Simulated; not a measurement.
## Single-point calculation of K$_{2}$CuMoCl$_{6}$ (part 1 of 2)

System: K$_{2}$CuMoCl$_{6}$ (Fm-3m, 10 atoms in the cell).
Method: DFT r2SCAN, scalar-relativistic, plane waves, PAW, spin-polarised.

The structure derives from a Materials Project entry. Figures and captions count atoms from 1; the log counts them from 0 in places.

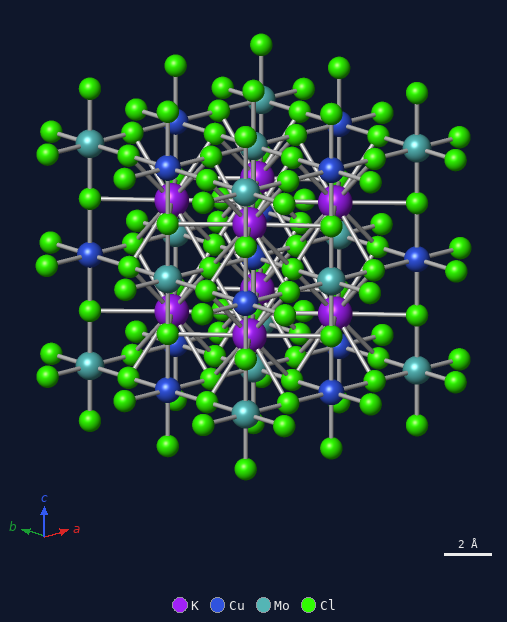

**Figure 1.** The input geometry (ball-and-stick view of the cell 4 times as large as that of the calculation, set on its symmetry axes, seen at an oblique angle; bonded neighbours outside the cell are drawn too). An atom can appear more than once, as a periodic image.

The input:
```yaml
crystal:
  lattice:
    - [0.0, 5.0009023676, 5.0009023676]
    - [5.0009023676, 0.0, 5.0009023676]
    - [5.0009023676, 5.0009023676, 0.0]
  atoms:
    - { symbol: K, position: [0.75, 0.75, 0.75] }
    - { symbol: K, position: [0.25, 0.25, 0.25] }
    - { symbol: Cu, position: [0.5, 0.5, 0.5] }
    - { symbol: Mo, position: [0.0, 0.0, 0.0], spin: 1.0 }
    - { symbol: Cl, position: [0.75240378, 0.24759622, 0.24759622] }
    - { symbol: Cl, position: [0.24759622, 0.24759622, 0.75240378] }
    - { symbol: Cl, position: [0.24759622, 0.75240378, 0.75240378] }
    - { symbol: Cl, position: [0.24759622, 0.75240378, 0.24759622] }
    - { symbol: Cl, position: [0.75240378, 0.24759622, 0.75240378] }
    - { symbol: Cl, position: [0.75240378, 0.75240378, 0.24759622] }
magnetization:
  spin_polarized: true
basis:
  ecutwfc: 500
  fft_grid_basis: typed
kpoints:
  mp_grid: { grid: [6, 6, 6] }
hamiltonian:
  xc: r2scan
  pseudopotentials: { kind: paw }
scf:
  occupations: { method: gaussian, width: 0.05 }
output:
  forces: true
  stress: true
  eigenvalues: true
  bader: true
  write_density: true
  volumetric_format: npy
  populations: true
  elf: true
```

Launched with:
```bash
dft run input.yaml --threads 2 --pin off --max-ram 4096MiB --backend cpu --events-out ev --progress --plain --runs-dir out
```

Output:
```
Engine: dft, aarch64-unknown-linux-gnu
Pseudopotentials: kind: paw
Pseudopotential: K, paw, valence charge 9, recommended cutoff 500 eV (meta_gga), K.paw
Pseudopotential: Cu, paw, valence charge 19, recommended cutoff 500 eV (meta_gga), Cu.paw
Pseudopotential: Mo, paw, valence charge 14, recommended cutoff 500 eV (meta_gga), Mo.paw
Pseudopotential: Cl, paw, valence charge 7, recommended cutoff 500 eV (meta_gga), Cl.paw
Functional definition: r2SCAN
  parameter k0 = 0.174
  parameter k1 = 0.065
  parameter a1 = 4.9479
  exchange = r2scan_x(k0 = k0, k1 = k1, a1 = a1)
  correlation = r2scan_c
Crystal: 10 atoms, lattice volume = 250.135 Å³
Basis set: ecut = 500 eV, 6375 PW (Γ), exchange–correlation on 216×216×216 points (64 copies of the dense FFT grid, shifted against one another)
Bands: 57, of which v1, the nominal top of the filled ones, is band 47 counted from 1 (46 counted from 0)
Symmetry: 48 space group operations
Space group: Fm-3m (ITA 225), of the structure as read, at distance tolerance 6.3e-5 Å
Magnetic group: BNS 225.116 (UNI 1618), of the structure as read, at distance tolerance 6.3e-5 Å
k-points: 16 of 216
Non-local potential: K, projectors of the file, l = 0: 3, l = 1: 2, l = 2: 2
Non-local potential: Cu, projectors of the file, l = 0: 3, l = 1: 2, l = 2: 3, l = 3: 1
Non-local potential: Mo, projectors of the file, l = 0: 3, l = 1: 2, l = 2: 2, l = 3: 1
Non-local potential: Cl, projectors of the file, l = 0: 2, l = 1: 2, l = 2: 2
PAW form: soft (Blöchl's): semilocal exchange-correlation on the pseudo side does not see the compensation charge
PAW frozen core: K, regenerated for the run's functional (the file was generated under x = pbe(κ = 0.804, μ = 0.2195149727645171), c = pbe(β = 0.06672455060314922))
PAW frozen core: Cu, regenerated for the run's functional (the file was generated under x = pbe(κ = 0.804, μ = 0.2195149727645171), c = pbe(β = 0.06672455060314922))
PAW frozen core: Mo, regenerated for the run's functional (the file was generated under x = pbe(κ = 0.804, μ = 0.2195149727645171), c = pbe(β = 0.06672455060314922))
PAW frozen core: Cl, regenerated for the run's functional (the file was generated under x = pbe(κ = 0.804, μ = 0.2195149727645171), c = pbe(β = 0.06672455060314922))
PAW one-centre angular grid: K, 302 points (default); XC on 160 Gauss nodes
PAW one-centre angular grid: Cu, 590 points (default); XC on 160 Gauss nodes
PAW one-centre angular grid: Mo, 590 points (default); XC on 160 Gauss nodes
PAW one-centre angular grid: Cl, 302 points (default); XC on 160 Gauss nodes
Initial density: superposition of atomic densities (chi_scale 0.1, normalization cell, long waves kept (reshape's long-wave potential 0.02 eV rms))
Starting moments: Σ|m| = 1 μB on 1 of 10 sites
Initial wavefunctions: pseudopotential atomic-orbital guess
Functional: x = r2scan, c = r2scan; τ floored in thin density (d = 2e-4 eV/Å³)
SCF iter   1: F=—  HF=-21203.713339 eV  |F-HF|=—  |Δ(HF+E_count)|=         —  Δρ=4.46e-2 (↑4.20e-2 ↓4.46e-2)  dr2=2.14e1  dr2_τ=1.05e-1  dr2_m=1.92e-1  M=1.914 μB ∫|m|=1.936 μB  β_m=0.33  ethr=3.10e-3  ⟨swp⟩=11.0  Hψ=8479  notcnv=0  defer=16
Mixer restart at iter 1: flushing history
preconditioner: auto → Kerker (q_TF=auto, 2.314 Å⁻¹)  [metal: Δε(μ)=0.001 eV  Ē_g=12.274 eV  σ=0.050 eV  W_gap=0.01  n_scr=58 (ndim 8)  ℏωp=20.1 eV  f_vac=0.010  D(μ)=12.88/eV (n_scr^D=112)]
spin=Collinear: Kerker preconditioning applied to the charge; magnetization (m = ρ↑ − ρ↓) channel mixes plain (no charge-response kernel on spin).
SCF iter   2: F=—  HF=-21200.785207 eV  |F-HF|=—  |Δ(HF+E_count)|=    2.93e0  Δρ=2.63e-2 (↑2.21e-2 ↓2.63e-2)  dr2=8.62e0  dr2_τ=4.44e-2  dr2_m=3.47e-1  M=2.496 μB ∫|m|=2.503 μB  β_m=0.32  ethr=3.10e-3  ⟨swp⟩=3.0  Hψ=3997  notcnv=0  defer=109  κ⁻¹=1.0e0(r=1)
SCF iter   3: F=—  HF=-21199.680708 eV  |F-HF|=—  |Δ(HF+E_count)|=    1.10e0  Δρ=1.49e-2 (↑1.30e-2 ↓1.49e-2)  dr2=2.07e0  dr2_τ=7.86e-3  dr2_m=2.56e-1  M=3.000 μB ∫|m|=3.027 μB  β_m=1.00  ethr=3.10e-3  ⟨swp⟩=3.2  Hψ=3676  notcnv=0  defer=138  κ⁻¹=3.9e-2(r=2)
SCF iter   4: F=—  HF=-21199.788261 eV  |F-HF|=—  |Δ(HF+E_count)|=   1.08e-1  Δρ=5.08e-3 (↑4.79e-3 ↓5.08e-3)  dr2=6.10e-1  dr2_τ=3.19e-3  dr2_m=3.64e-3  M=3.000 μB ∫|m|=3.141 μB  β_m=1.00  ethr=2.23e-3  ⟨swp⟩=3.2  Hψ=3802  notcnv=0  defer=174  κ⁻¹=1.7e-2(r=3)
SCF iter   5: F=—  HF=-21199.800281 eV  |F-HF|=—  |Δ(HF+E_count)|=   1.20e-2  Δρ=7.26e-3 (↑7.26e-3 ↓6.79e-3)  dr2=4.90e-1  dr2_τ=2.72e-3  dr2_m=1.65e-3  M=3.000 μB ∫|m|=3.224 μB  β_m=1.00  ethr=6.56e-4  ⟨swp⟩=2.9  Hψ=2400  notcnv=0  defer=173  κ⁻¹=5.4e-3(r=4)
SCF iter   6: F=—  HF=-21199.784162 eV  |F-HF|=—  |Δ(HF+E_count)|=   1.61e-2  Δρ=4.66e-3 (↑4.66e-3 ↓4.18e-3)  dr2=1.31e-1  dr2_τ=2.68e-3  dr2_m=1.87e-2  M=3.000 μB ∫|m|=3.293 μB  β_m=1.00  ethr=5.27e-4  ⟨swp⟩=3.1  Hψ=3602  notcnv=0  defer=168  κ⁻¹=3.0e-3(r=5)
SCF iter   7: F=—  HF=-21199.779799 eV  |F-HF|=—  |Δ(HF+E_count)|=         —  Δρ=2.26e-3 (↑2.03e-3 ↓2.26e-3)  dr2=9.14e-2  dr2_τ=4.67e-4  dr2_m=4.07e-4  M=3.000 μB ∫|m|=3.311 μB  β_m=1.00  ethr=1.41e-4  ⟨swp⟩=2.8  Hψ=3625  notcnv=0  defer=164
Mixer restart at iter 7: flushing history
SCF iter   8: F=—  HF=-21199.779561 eV  |F-HF|=—  |Δ(HF+E_count)|=   2.38e-4  Δρ=1.62e-3 (↑1.58e-3 ↓1.62e-3)  dr2=4.96e-2  dr2_τ=3.51e-4  dr2_m=9.62e-5  M=3.000 μB ∫|m|=3.292 μB  β_m=1.00  ethr=9.83e-5  ⟨swp⟩=2.0  Hψ=2185  notcnv=0  defer=165  κ⁻¹=1.0e0(r=1)
SCF iter   9: F=—  HF=-21199.782658 eV  |F-HF|=—  |Δ(HF+E_count)|=   3.10e-3  Δρ=1.13e-3 (↑1.11e-3 ↓1.13e-3)  dr2=3.09e-2  dr2_τ=1.50e-4  dr2_m=4.48e-6  M=3.000 μB ∫|m|=3.283 μB  β_m=1.00  ethr=5.33e-5  ⟨swp⟩=2.0  Hψ=2134  notcnv=0  defer=166  κ⁻¹=1.1e-1(r=2)
SCF iter  10: F=—  HF=-21199.789290 eV  |F-HF|=—  |Δ(HF+E_count)|=   6.63e-3  Δρ=1.01e-3 (↑9.44e-4 ↓1.01e-3)  dr2=1.46e-2  dr2_τ=2.68e-5  dr2_m=4.12e-5  M=3.000 μB ∫|m|=3.275 μB  β_m=1.00  ethr=3.33e-5  ⟨swp⟩=2.2  Hψ=3516  notcnv=0  defer=166  κ⁻¹=6.3e-3(r=3)
SCF iter  11: F=—  HF=-21199.783378 eV  |F-HF|=—  |Δ(HF+E_count)|=   5.91e-3  Δρ=4.68e-4 (↑4.68e-4 ↓4.26e-4)  dr2=2.27e-3  dr2_τ=2.60e-5  dr2_m=1.06e-4  M=3.000 μB ∫|m|=3.295 μB  β_m=1.00  ethr=1.57e-5  ⟨swp⟩=2.5  Hψ=3432  notcnv=0  defer=165  κ⁻¹=1.4e-3(r=4)
SCF iter  12: F=—  HF=-21199.784544 eV  |F-HF|=—  |Δ(HF+E_count)|=   1.17e-3  Δρ=8.93e-4 (↑8.93e-4 ↓7.93e-4)  dr2=4.30e-3  dr2_τ=1.34e-5  dr2_m=1.29e-5  M=3.000 μB ∫|m|=3.287 μB  β_m=1.00  ethr=2.45e-6  ⟨swp⟩=2.0  Hψ=3184  notcnv=0  defer=165  κ⁻¹=6.4e-4(r=5)
SCF iter  13: F=—  HF=-21199.784926 eV  |F-HF|=—  |Δ(HF+E_count)|=   3.82e-4  Δρ=6.17e-4 (↑6.17e-4 ↓5.12e-4)  dr2=2.00e-3  dr2_τ=5.73e-6  dr2_m=1.25e-5  M=3.000 μB ∫|m|=3.281 μB  β_m=1.00  ethr=2.45e-6  ⟨swp⟩=1.0  Hψ=1824  notcnv=0  defer=165  κ⁻¹=4.6e-4(r=6)
SCF iter  14: F=—  HF=-21199.785025 eV  |F-HF|=—  |Δ(HF+E_count)|=   9.89e-5  Δρ=1.77e-4 (↑1.77e-4 ↓1.54e-4)  dr2=2.12e-4  dr2_τ=7.61e-7  dr2_m=2.12e-6  M=3.000 μB ∫|m|=3.282 μB  β_m=1.00  ethr=2.15e-6  ⟨swp⟩=2.0  Hψ=1995  notcnv=0  defer=165  κ⁻¹=5.6e-5(r=7)
SCF iter  15: F=—  HF=-21199.785010 eV  |F-HF|=—  |Δ(HF+E_count)|=   1.42e-5  Δρ=9.36e-5 (↑9.36e-5 ↓8.14e-5)  dr2=7.60e-5  dr2_τ=2.62e-7  dr2_m=2.71e-7  M=3.000 μB ∫|m|=3.285 μB  β_m=1.00  ethr=2.28e-7  ⟨swp⟩=1.0  Hψ=1824  notcnv=0  defer=165  κ⁻¹=2.1e-5(r=8)
SCF iter  16: F=—  HF=-21199.785000 eV  |F-HF|=—  |Δ(HF+E_count)|=   1.04e-5  Δρ=3.68e-5 (↑3.68e-5 ↓3.05e-5)  dr2=7.64e-6  dr2_τ=4.48e-8  dr2_m=2.89e-7  M=3.000 μB ∫|m|=3.285 μB  β_m=1.00  ethr=8.17e-8  ⟨swp⟩=2.0  Hψ=2079  notcnv=0  defer=165  κ⁻¹=2.6e-5(r=8)
SCF iter  17: F=—  HF=-21199.785007 eV  |F-HF|=—  |Δ(HF+E_count)|=   6.78e-6  Δρ=2.70e-5 (↑2.70e-5 ↓2.63e-5)  dr2=5.06e-6  dr2_τ=9.36e-9  dr2_m=4.55e-9  M=3.000 μB ∫|m|=3.284 μB  β_m=1.00  ethr=8.22e-9  ⟨swp⟩=2.1  Hψ=3338  notcnv=0  defer=164  κ⁻¹=3.7e-6(r=8)
SCF iter  18: F=—  HF=-21199.785005 eV  |F-HF|=—  |Δ(HF+E_count)|=   1.72e-6  Δρ=1.24e-5 (↑1.24e-5 ↓1.16e-5)  dr2=1.16e-6  dr2_τ=4.95e-9  dr2_m=1.21e-8  M=3.000 μB ∫|m|=3.284 μB  β_m=1.00  ethr=5.44e-9  ⟨swp⟩=1.0  Hψ=1824  notcnv=0  defer=164  κ⁻¹=4.4e-6(r=8)
SCF iter  19: F=—  HF=-21199.785005 eV  |F-HF|=—  |Δ(HF+E_count)|=   4.49e-7  Δρ=5.13e-6 (↑5.13e-6 ↓4.88e-6)  dr2=1.16e-7  dr2_τ=9.65e-10  dr2_m=1.14e-9  M=3.000 μB ∫|m|=3.284 μB  β_m=1.00  ethr=1.25e-9  ⟨swp⟩=2.0  Hψ=2312  notcnv=0  defer=164  κ⁻¹=2.1e-6(r=8)
SCF iter  20: F=-21199.785005 eV  HF=-21199.785005 eV  |F-HF|=5.35e-8  |Δ(HF+E_count)|=   1.31e-7  Δρ=2.30e-6 (↑2.21e-6 ↓2.30e-6)  dr2=2.96e-8  dr2_τ=6.15e-10  dr2_m=1.63e-10  M=3.000 μB ∫|m|=3.284 μB  ethr=1.08e-10  ⟨swp⟩=15.2  Hψ=9229  notcnv=0
SCF 1 converged in 20 iterations: F = -21199.785005 eV  dr2 = 2.96e-8
  greatest PAW one-centre occupation: 1.000 electrons in one spin orbital (limit 2), on the Cu atom at site 2 (counted from 0), in its partial waves of l = 1
```

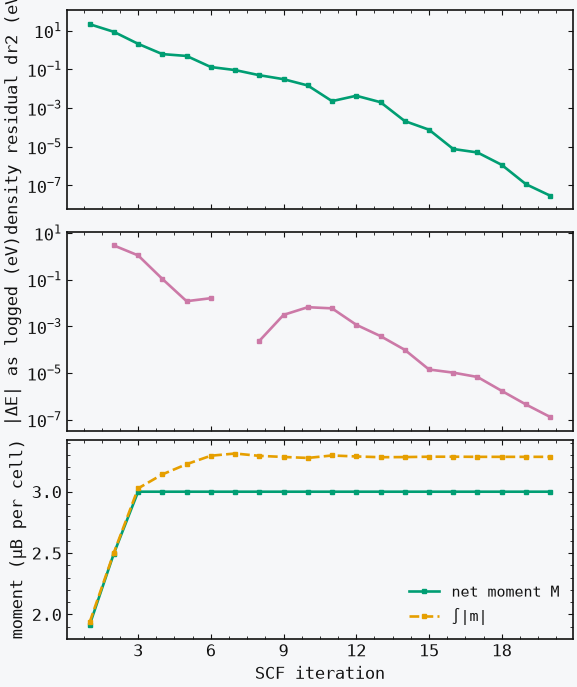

**Figure 2.** Convergence of the self-consistent field: density residual dr2, size of the energy change and magnetic moment against the SCF iteration. The residual falls almost steadily, with no more than small rises. The net moment goes from 1.9 to 3.0 μB per cell.

```
this state was not tested for a lower state beside it, because the mixer in use, unlike msr1, does not test its closes by its own steps (another_mixer; see scf.mixing.algorithm and scf.lower_state_search)
SCF converged after 20 iterations
Magnetization: 3.0000 μB (48.0000 up, 45.0000 down)
Absolute magnetization: 3.2871 μB (∫|ρ↑−ρ↓|, with the PAW one-centre terms)
Spin contamination: 0.0207 ħ² per cell (⟨S²⟩ above its minimum at these occupations)
Per-site moments (μB) at R_I (Å): [(0.001970818721177366, 1.4587046535117356), (0.001970818721177192, 1.4587046535117356), (-0.02050880885716463, 1.0413534953193813), (2.0998049812575386, 1.0215187313156189), (0.027376808206138737, 1.0215187313156189), (0.02737680820613896, 1.0215187313156189), (0.027376808206138952, 1.021518731315619), (0.027376808206138987, 1.0215187313156189), (0.027376808206139077, 1.021518731315619), (0.027376808206139008, 1.021518731315619)]
Free energy (F): -21199.785005 eV
Harris-Foulkes:  -21199.785005 eV  (|F-HF|=5.35e-8)
Internal energy: -21199.785005 eV  (E = F + TS)
E sigma→0 (E₀):  -21199.785005 eV
Fermi energy:    5.426992 eV
```

The run behind this (10 atoms in its input) took 3.1 min of wall time on 2 threads of Arm Neoverse N1, with a peak memory of 1.5 GiB. The host was shared, so the time is rough. The program was a development build.
